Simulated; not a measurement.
**SiP₂H (doublet): one geometry, many settings**

What do other methods and options give for SiP₂H (doublet) at this geometry, and how long do they take?

Method: the settings change from run to run; program: unnamed code, Gaussian basis.

25 further runs of the same task are left out: 11 that didn't finish, 14 set aside as unsound or not needed.

## (1) The geometry

The geometry is a PBE0/def2-TZVP stationary point (not a proven minimum) of the parent state, kept for this charge and spin.

4 atoms, charge 0, spin multiplicity 2.

Atoms are counted from 1 here; the program's logs count them from 0.

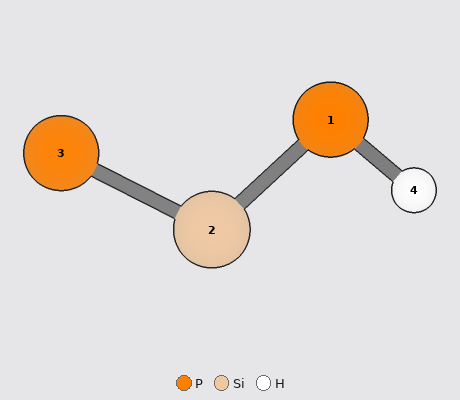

The structure; phosphorus orange, silicon light orange, hydrogen white; atoms are numbered from 1 in the order of the file.

Geometry (Å):

```xyz
4

P     0.0000   -0.4396    1.7121
Si    0.0000    0.8419    0.0290
P     0.0000   -0.3427   -1.8263
H     0.0000    0.5845    2.7017
```

## (2) CCSD on UHF/cc-pVDZ

Contents of in.yaml:

```yaml
crystal:
  periodic: [false, false, false]
  atoms:
    - {symbol: P, position_ang: [0.000000, -0.439635, 1.712071]}
    - {symbol: Si, position_ang: [0.000000, 0.841866, 0.028977]}
    - {symbol: P, position_ang: [0.000000, -0.342749, -1.826264]}
    - {symbol: H, position_ang: [0.000000, 0.584513, 2.701693]}
basis:
  gaussian: {orbitals: cc-pVDZ}
magnetization: {spin_polarized: true, initial_magnetization: 1}
correlation: {method: ccsd, electrons: outside_noble_gas}
scf: {lower_state_search: light}
```

On the command line:

```bash
> dft run in.yaml --threads 1 --pin off --events-out ev --progress --plain --max-ram 2393MiB
```

The log of the run, shortened:

```text
Functional definition: HF
  name "HF"
  cite "Fock, Z. Phys. 61, 126 (1930) doi:10.1007/BF01340294"
  parent pbe
[...]
616 factors; integrals over basis functions are off by at most 9.6e-4 eV
[...]
mean field -26420.53645277 eV, -970.9368061564 hartree, gradient 3.0e-6 eV, S^2 2.089244; 18 other end points of the search recorded, 0 dependent functions left out
determinant -26420.53645277 eV, -970.9368061564 hartree, with singles and doubles -26428.80043891 eV, -971.2405020457 hartree
determinant -26419.94313098 eV, -970.9150019827 hartree, with singles and doubles -26428.53430898 eV, -971.2307219511 hartree
determinant -26419.69055945 eV, -970.9057201505 hartree, with singles and doubles -26428.11754495 eV, -971.2154061556 hartree
determinant -26419.54775206 eV, -970.9004720754 hartree, with singles and doubles -26427.82969631 eV, -971.2048279130 hartree
determinant -26419.22336915 eV, -970.8885512235 hartree, with singles and doubles -26427.61536962 eV, -971.1969515524 hartree
determinant -26419.03172403 eV, -970.8815083953 hartree, with singles and doubles -26427.20048418 eV, -971.1817047938 hartree
determinant -26418.17477520 eV, -970.8500161068 hartree, with singles and doubles -26427.53616147 eV, -971.1940407065 hartree
determinant -26417.50280516 eV, -970.8253216632 hartree, with singles and doubles -26426.66699778 eV, -971.1620995303 hartree
determinant -26420.53645277 eV, -970.9368061564 hartree, with singles and doubles -26428.83142518 eV, -971.2416407699 hartree
determinant -26419.94313098 eV, -970.9150019827 hartree, with singles and doubles -26428.60467703 eV, -971.2333079292 hartree
determinant -26419.31206276 eV, -970.8918106534 hartree, with singles and doubles -26428.67330184 eV, -971.2358298444 hartree
15 core orbitals not correlated: weight in the atoms' cores, before any rotation towards them, 1.000 or more for the frozen orbitals, at most 0.000 for the correlated occupied ones
reference -26420.53645277 eV, -970.9368061564 hartree; 8, 7 occupied and 36, 37 virtual orbitals, 616 factors
second order -6.75059251 eV of doubles, -0.00000000 eV of singles
cycle   1  -8.29497553 eV  change   -3.1e-6 eV  update   5.0e-6
Total energy: -26428.83142830 eV, -971.2416408847 hartree
```

Wall time 28 s (1 thread of Arm Neoverse V2, shared host).

From the report: ⟨S²⟩ of the determinant 2.089 (pure doublet: 0.75); correlation -8.2950 eV; T1 0.061; largest double amplitude 0.11. The determinant is far from a pure spin state, so its energy mixes those of several spin states (harmless only where they are near-degenerate, as at dissociation).

## (3) CCSDT(Q)/STO-3G

Contents of in.yaml:

```yaml
crystal:
  periodic: [false, false, false]
  atoms:
    - {symbol: P, position_ang: [0.000000, -0.439635, 1.712071]}
    - {symbol: Si, position_ang: [0.000000, 0.841866, 0.028977]}
    - {symbol: P, position_ang: [0.000000, -0.342749, -1.826264]}
    - {symbol: H, position_ang: [0.000000, 0.584513, 2.701693]}
basis:
  gaussian: {orbitals: STO-3G}
magnetization: {spin_polarized: false, initial_magnetization: 1}
hamiltonian: {xc: {name: PBE}}
correlation: {method: ccsdt_q, electrons: outside_noble_gas}
scf: {lower_state_search: off}
output: {forces: true}
```

Launched as before.

The log of the run, shortened:

```text
Functional definition: PBE
  name "PBE"
  cite "Perdew, Burke & Ernzerhof, Phys. Rev. Lett. 77, 3865 (1996) doi:10.1103/PhysRevLett.77.3865"
  parent pbe
[...]
484 factors; integrals over basis functions are off by at most 2.5e-8 eV
[...]
mean field -26152.06794990 eV, -961.0707706505 hartree, gradient 1.8e-6 eV, S^2 0.750000; 0 other end points of the search recorded, 0 dependent functions left out
15 core orbitals not correlated: weight in the atoms' cores, before any rotation towards them, 0.999 or more for the frozen orbitals, at most 0.000 for the correlated occupied ones
reference -26117.07365372 eV, -959.7847539857 hartree; 8, 7 occupied and 5, 6 virtual orbitals, 484 factors
second order -5.43933077 eV of doubles, -0.50515664 eV of singles
cycle   1  -5.15311824 eV  change    1.6e-1 eV  update   1.7e-1
[...]
cycle  40  -6.45284115 eV  change    1.7e-7 eV  update   2.9e-7
perturbative correction -0.07922232 eV, -0.0029113664 hartree
WARN: these amplitudes may be one of several solutions (largest doubles amplitude 0.35, level shift 1.51 eV)
[...]
Total energy: -26123.60571718 eV, -960.0248028903 hartree
Atom 0 at     0.000000    -0.439635     1.712071 Å, force     0.000000     0.388460     0.041941 eV/Å
Atom 1 at     0.000000     0.841866     0.028977 Å, force     0.000000    -1.942280    -1.861217 eV/Å
Atom 2 at     0.000000    -0.342749    -1.826264 Å, force    -0.000000     1.546116     1.803236 eV/Å
Atom 3 at     0.000000     0.584513     2.701693 Å, force     0.000000     0.007703     0.016041 eV/Å
Dipole moment:     0.000000     0.203189    -0.008458 e Å
Checks for a lower state left out: starts, cluster_reference, orbital_swaps, neighbouring_geometries, increment
```

Wall time 21 s (1 thread of Arm Neoverse V2, shared host); peak memory 0.61 GiB.

From the report: correlation -6.5321 eV; T1 0.055; largest double amplitude 0.35. The orbitals are Kohn-Sham ones, so correlation energy and T1 don't compare with those on Hartree-Fock orbitals. The report flags that the cluster equations may have other roots.

## (4) CISDT/STO-3G

in.yaml, as its differences from that of step 3:

```diff
@@ -10,5 +10,2 @@
 magnetization: {spin_polarized: false, initial_magnetization: 1}
-hamiltonian: {xc: {name: PBE}}
-correlation: {method: ccsdt_q, electrons: outside_noble_gas}
-scf: {lower_state_search: off}
-output: {forces: true}
+correlation: {active_space: {ras: {orbitals: [7, 1, 5], electrons: 15, max_holes: 3, max_particles: 3}, fixed_orbitals: true}}
```

The command is unchanged.

The log of the run, shortened:

```text
Functional definition: HF
  name "HF"
  cite "Fock, Z. Phys. 61, 126 (1930) doi:10.1007/BF01340294"
  parent pbe
[...]
299 factors; integrals over basis functions are off by at most 1.4e-5 eV
[...]
mean field -26118.44928981 eV, -959.8353076797 hartree, gradient 7.0e-6 eV, S^2 0.750000; 12 other end points of the search recorded, 0 dependent functions left out
reference -26118.44928981 eV, -959.8353076797 hartree; 23, 22 occupied and 5, 6 virtual orbitals, 299 factors
state -26122.98979492 eV, -960.0021681648 hartree
Total energy: -26122.98979492 eV, -960.0021681648 hartree
```

Wall time 2 s (1 thread of Arm Neoverse V2, shared host).

From the report: 19,430 determinants.

## (5) CCSD on ROHF/cc-pVDZ

in.yaml, as its differences from that of step 4:

```diff
@@ -8,4 +8,4 @@
 basis:
-  gaussian: {orbitals: STO-3G}
+  gaussian: {orbitals: cc-pVDZ}
 magnetization: {spin_polarized: false, initial_magnetization: 1}
-correlation: {active_space: {ras: {orbitals: [7, 1, 5], electrons: 15, max_holes: 3, max_particles: 3}, fixed_orbitals: true}}
+correlation: {method: ccsd, electrons: outside_noble_gas, diis_vectors: 2}
```

Launched as before.

The log of the run, shortened:

```text
Functional definition: HF
  name "HF"
  cite "Fock, Z. Phys. 61, 126 (1930) doi:10.1007/BF01340294"
  parent pbe
[...]
616 factors; integrals over basis functions are off by at most 9.6e-4 eV
[...]
mean field -26418.90871378 eV, -970.8769878520 hartree, gradient 3.0e-6 eV, S^2 0.750000; 17 other end points of the search recorded, 0 dependent functions left out
[...]
determinant -26418.90871378 eV, -970.8769878520 hartree, with singles and doubles -26428.64840772 eV, -971.2349150025 hartree
determinant -26418.81563242 eV, -970.8735671751 hartree, with singles and doubles -26428.49960502 eV, -971.2294466042 hartree
determinant -26418.62207067 eV, -970.8664539119 hartree, with singles and doubles -26428.61604870 eV, -971.2337258304 hartree
determinant -26418.22532406 eV, -970.8518737429 hartree, with singles and doubles -26427.54344470 eV, -971.1943083604 hartree
[...]
determinant -26418.90871378 eV, -970.8769878520 hartree, with singles and doubles -26428.70623960 eV, -971.2370402847 hartree
determinant -26418.81563242 eV, -970.8735671751 hartree, with singles and doubles -26428.59327198 eV, -971.2328888014 hartree
determinant -26418.62207067 eV, -970.8664539119 hartree, with singles and doubles -26428.66242993 eV, -971.2354303093 hartree
unrestricted determinant -26420.53645277 eV, -970.9368061564 hartree, S^2 2.0892
15 core orbitals not correlated: weight in the atoms' cores, before any rotation towards them, 1.000 or more for the frozen orbitals, at most 0.000 for the correlated occupied ones
reference -26418.90871378 eV, -970.8769878520 hartree; 8, 7 occupied and 36, 37 virtual orbitals, 616 factors
second order -8.46540318 eV of doubles, -0.07657420 eV of singles
cycle   1  -9.79752340 eV  change    2.4e-6 eV  update   3.0e-6
WARN: the results are in doubt because among natural orbitals full CI differs from the method by -0.099 eV
Total energy: -26428.70623718 eV, -971.2370401957 hartree
In doubt: among natural orbitals full CI differs from the method by -0.099 eV
```

Run time: 26 s. Hardware: 1 thread of Arm Neoverse V2, shared host.

From the report: correlation -9.7975 eV; T1 0.080; largest double amplitude 0.18. The program marks this result as in doubt; its last lines say why.

## (6) The runs in one table

 † marks a result that the program doubts.

| level | correlated | functions | energy (eV) | time |
| --- | --- | --- | --- | --- |
| CCSD on UHF/cc-pVDZ | outside noble gas | 59 | -26428.8314 | 28 s |
| CCSDT(Q)/STO-3G (on PBE orbitals) † | outside noble gas | 28 | -26123.6057 | 21 s |
| CISDT/STO-3G | outside noble gas | 28 | -26122.9898 | 2 s |
| CCSD on ROHF/cc-pVDZ † | outside noble gas | 59 | -26428.7062 | 26 s |

## (7) What came out

| quantity | value |
| --- | --- |
| runs | 4 |
| quickest | CISDT/STO-3G, 2 s |
| slowest | CCSD on UHF/cc-pVDZ, 28 s |

**Reading.** Total energies in different bases, with other cores or another treatment of relativity can't be set against each other. CCSD on UHF/cc-pVDZ took 14 times as long as CISDT/STO-3G; the jobs differ in more than the method.
